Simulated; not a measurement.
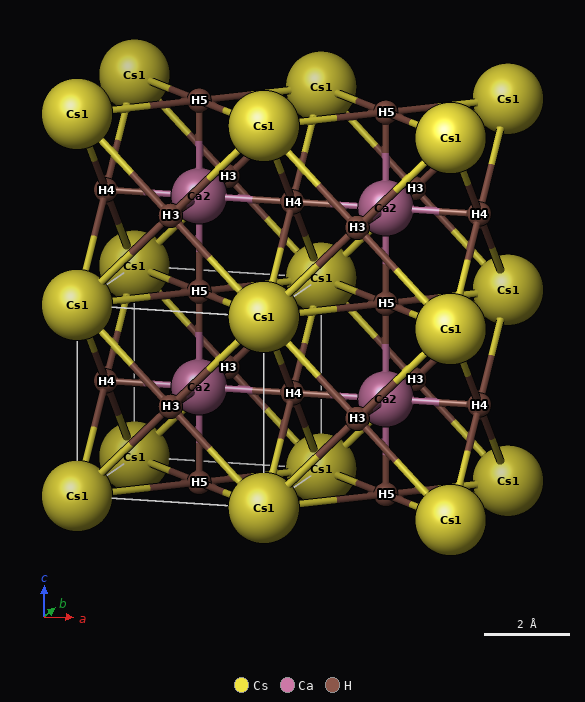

The structure (ball-and-stick view of the cell of the calculation, repeated 2 × 1 × 2, seen slightly off an axis; atoms are numbered from 1 in the order of the input). An atom can appear more than once, as a periodic image.

**Two runs on CsCaH3**

System: CsCaH3 (Pm-3m, 5 atoms in the cell).
Method of run 1: DFT, PBE, plane waves, PAW, no spin polarisation.

The structure derives from a Materials Project entry. The geometry comes from this level: PBE. Text and figures count atoms from 1; the logs count them from 0 in places.

**The input, run 1**
```yaml
crystal:
  lattice:
    - [4.621186, 0.0, 0.0]
    - [0.0, 4.621186, 0.0]
    - [0.0, 0.0, 4.621186]
  atoms:
    - { symbol: Cs, position: [0.0, 0.0, 0.0] }
    - { symbol: Ca, position: [0.5, 0.5, 0.5] }
    - { symbol: H, position: [0.5, 0.0, 0.5] }
    - { symbol: H, position: [0.0, 0.5, 0.5] }
    - { symbol: H, position: [0.5, 0.5, 0.0] }
kpoints:
  mp_grid: { grid: [4, 4, 4] }
hamiltonian:
  xc: pbe
scf:
  occupations: { method: fixed }
  n_extra_bands: 5
output:
  forces: true
  stress: true
  eigenvalues: true
```

Launched with:
```bash
dft run input.yaml --threads 2 --pin off --max-ram 3686MiB --backend cpu --events-out ev --progress --plain --runs-dir out
```

Hardware: 2 threads of Arm Neoverse V1, 24 GiB of memory available, shared host.

**Output, shortened to warnings, some set-up lines, iterations and results (run 1)**
```
Basis set: ecut = 420 eV, 1935 PW (Γ), exchange–correlation on 64×64×64 points (8 copies of the dense FFT grid, shifted against one another)
Symmetry: 48 space group operations
k-points: 10 of 64
Initial density: superposition of atomic densities (neutral atoms: chi_scale 0, normalization atom), corrected by the library's trained network
[...]
SCF iter   1: F=—  HF=-7537.207571 eV  |F-HF|=—  |Δ(HF+E_count)|=         —  Δρ=8.12e-4  dr2=9.03e-4  ethr=1.77e-3  ⟨swp⟩=4.5  Hψ=766  notcnv=0  defer=19
SCF iter   2: F=—  HF=-7537.207723 eV  |F-HF|=—  |Δ(HF+E_count)|=   1.53e-4  Δρ=4.64e-4  dr2=2.39e-4  ethr=4.11e-6  ⟨swp⟩=2.6  Hψ=379  notcnv=0  defer=25
SCF iter   3: F=—  HF=-7537.207835 eV  |F-HF|=—  |Δ(HF+E_count)|=   1.11e-4  Δρ=8.39e-5  dr2=8.85e-6  ethr=1.08e-6  ⟨swp⟩=2.7  Hψ=250  notcnv=0  defer=24
SCF iter   4: F=—  HF=-7537.207917 eV  |F-HF|=—  |Δ(HF+E_count)|=   8.27e-5  Δρ=2.26e-5  dr2=7.14e-7  ethr=4.02e-8  ⟨swp⟩=2.2  Hψ=244  notcnv=0  defer=16
SCF iter   5: F=-7537.207918 eV  HF=-7537.207918 eV  |F-HF|=2.04e-8  |Δ(HF+E_count)|=   3.93e-7  Δρ=4.37e-6  dr2=1.29e-8  ethr=3.24e-9  ⟨swp⟩=2.2  Hψ=230  notcnv=0  defer=17
SCF iter   6: F=-7537.207918 eV  HF=-7537.207918 eV  |F-HF|=8.15e-10  |Δ(HF+E_count)|=   2.20e-8  Δρ=6.82e-7  dr2=5.88e-10  ethr=5.85e-11  ⟨swp⟩=8.9  Hψ=1090  notcnv=0
SCF 1 converged in 6 iterations: F = -7537.207918 eV  dr2 = 5.88e-10
SCF converged after 6 iterations
Free energy (F): -7537.207918 eV
Harris-Foulkes:  -7537.207918 eV  (|F-HF|=8.15e-10)
Internal energy: -7537.207918 eV  (E = F + TS)
E sigma→0 (E₀):  -7537.207918 eV
Fermi energy:    2.945463 eV
--- Per-component energies (eV) ---
  E_band       = -219.247033
  E_kinetic    = 460.212733
  E_local      = -1098.683412  (includes V_loc(G=0)·N_el)
  E_nonlocal   = 97.622008
  E_hartree    = 370.905789
  E_xc         = -339.195599
  E_vxc        = -333.308049  (∫ρ·V_xc dr)
  E_paw        = -5926.373132  (= ΣΔE_a)
  E_vpaw       = -86.898186  (= ΣTr[D̂ρ^β])
  E_aug_tail   = -0.003486  (compensation charges beyond the density's cutoff)
  E_ewald      = -1101.692819
  E_smearing   = -0.000000  (= −TS)
  E_closure    = -0.000000  (closes the sum)
  Σ components = -7537.207918   (vs F -7537.207918, Δ=0.00e0)
--- Forces (eV/Å), atoms counted from 1 ---
  atom   1  Cs    -0.00000000     0.00000000     0.00000000
  atom   2  Ca     0.00000000    -0.00000000    -0.00000000
  atom   3  H      0.00000000    -0.00000000    -0.00000000
  atom   4  H      0.00000000    -0.00000000     0.00000000
  atom   5  H      0.00000000    -0.00000000     0.00000000
  max |Σ_I F_I| component: 2.30e-29 eV/Å
--- Stress (GPa, compression-positive) ---
        0.041696       0.000000       0.000000
       -0.000000       0.041696       0.000000
        0.000000       0.000000       0.041696
  P = ⅓ Tr σ = 0.0417 GPa (0.417 kbar)
```

For run 2 the input was changed thus:
```diff
-    - [4.621186, 0.0, 0.0]
-    - [0.0, 4.621186, 0.0]
-    - [0.0, 0.0, 4.621186]
+    - [4.7118205004, 0.0, 0.0]
+    - [0.0, 4.7118205004, 0.0]
+    - [0.0, 0.0, 4.7118205004]
```

Predict how the results change.

With the same functional and potentials, run 2 lies 4.4 meV per atom higher. The gap on the mesh goes from 3.16 to 3.21 eV. The pressure goes from 0.04 to −1.18 GPa. The volume per atom goes from 19.74 to 20.92 Å³. The cell is scaled evenly with the atoms at fixed fractional positions, so −ΔP/Δ ln V estimates the bulk modulus midway between the two volumes: about 21 GPa. The number of SCF iterations is the same. The plane waves at Γ go from 1935 to 2007.

**Output, shortened to warnings, some set-up lines, iterations and results (run 2)**
```
Basis set: ecut = 420 eV, 2007 PW (Γ), exchange–correlation on 64×64×64 points (8 copies of the dense FFT grid, shifted against one another)
Symmetry: 48 space group operations
k-points: 10 of 64
Initial density: superposition of atomic densities (neutral atoms: chi_scale 0, normalization atom), corrected by the library's trained network
[...]
SCF iter   1: F=—  HF=-7537.185348 eV  |F-HF|=—  |Δ(HF+E_count)|=         —  Δρ=7.51e-4  dr2=9.64e-4  ethr=1.77e-3  ⟨swp⟩=5.1  Hψ=780  notcnv=0  defer=20
SCF iter   2: F=—  HF=-7537.185682 eV  |F-HF|=—  |Δ(HF+E_count)|=   3.35e-4  Δρ=4.33e-4  dr2=2.87e-4  ethr=4.38e-6  ⟨swp⟩=2.9  Hψ=389  notcnv=0  defer=26
SCF iter   3: F=—  HF=-7537.185730 eV  |F-HF|=—  |Δ(HF+E_count)|=   4.80e-5  Δρ=9.94e-5  dr2=1.10e-5  ethr=1.30e-6  ⟨swp⟩=3.8  Hψ=276  notcnv=0  defer=24
SCF iter   4: F=—  HF=-7537.185813 eV  |F-HF|=—  |Δ(HF+E_count)|=   8.30e-5  Δρ=2.39e-5  dr2=9.00e-7  ethr=5.01e-8  ⟨swp⟩=3.0  Hψ=255  notcnv=0  defer=19
SCF iter   5: F=-7537.185814 eV  HF=-7537.185814 eV  |F-HF|=2.75e-8  |Δ(HF+E_count)|=   4.75e-7  Δρ=4.31e-6  dr2=2.01e-8  ethr=4.09e-9  ⟨swp⟩=2.7  Hψ=237  notcnv=0  defer=20
SCF iter   6: F=-7537.185814 eV  HF=-7537.185814 eV  |F-HF|=1.08e-9  |Δ(HF+E_count)|=   3.18e-8  Δρ=7.20e-7  dr2=5.29e-10  ethr=9.13e-11  ⟨swp⟩=9.3  Hψ=1050  notcnv=0
SCF 1 converged in 6 iterations: F = -7537.185814 eV  dr2 = 5.29e-10
SCF converged after 6 iterations
Free energy (F): -7537.185814 eV
Harris-Foulkes:  -7537.185814 eV  (|F-HF|=1.08e-9)
Internal energy: -7537.185814 eV  (E = F + TS)
E sigma→0 (E₀):  -7537.185814 eV
Fermi energy:    2.482177 eV
--- Per-component energies (eV) ---
  E_band       = -230.045094
  E_kinetic    = 458.570431
  E_local      = -1128.908187  (includes V_loc(G=0)·N_el)
  E_nonlocal   = 97.436964
  E_hartree    = 381.028994
  E_xc         = -338.521274
  E_vxc        = -332.390056  (∫ρ·V_xc dr)
  E_paw        = -5926.288038  (= ΣΔE_a)
  E_vpaw       = -86.808511  (= ΣTr[D̂ρ^β])
  E_aug_tail   = -0.003561  (compensation charges beyond the density's cutoff)
  E_ewald      = -1080.501142
  E_smearing   = -0.000000  (= −TS)
  E_closure    = -0.000000  (closes the sum)
  Σ components = -7537.185814   (vs F -7537.185814, Δ=0.00e0)
--- Forces (eV/Å), atoms counted from 1 ---
  atom   1  Cs     0.00000000    -0.00000000     0.00000000
  atom   2  Ca     0.00000000    -0.00000000     0.00000000
  atom   3  H      0.00000000    -0.00000000     0.00000000
  atom   4  H      0.00000000     0.00000000     0.00000000
  atom   5  H      0.00000000     0.00000000    -0.00000000
  max |Σ_I F_I| component: 6.65e-29 eV/Å
--- Stress (GPa, compression-positive) ---
       -1.178509       0.000000      -0.000000
        0.000000      -1.178509       0.000000
       -0.000000       0.000000      -1.178509
  P = ⅓ Tr σ = -1.1785 GPa (-11.785 kbar)
```

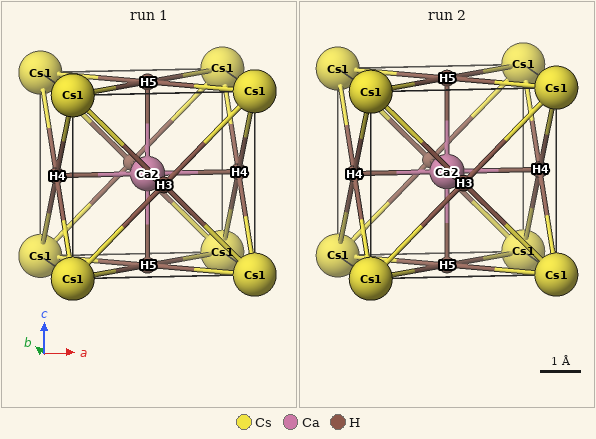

The two input geometries at one scale (ball-and-stick view of the cell of the calculation, seen slightly off an axis). The atoms keep their places relative to the cell (all moves are under 0.005 Å). The drawn cell changes as follows: a = b = c 4.621 → 4.712 Å (+2.0 %); the volume changes by +6.0 %. Among the contacts that change: Cs1–H3 3.268 → 3.332 Å, Ca2–H3 2.311 → 2.356 Å.

**The two runs side by side**

```tsv
quantity	run 1	run 2
outcome	converged	converged
free energy per atom (eV)	−1507.4416	−1507.4372
gap on the mesh (eV)	3.16	3.21
pressure (GPa)	0.04	−1.18
volume per atom (Å³)	19.74	20.92
largest force (eV/Å)	0.000	0.000
SCF iterations	6	6
irreducible k-points	10	10
plane waves at Γ	1935	2007
wall time (shared host)	0.74 s	0.77 s
```
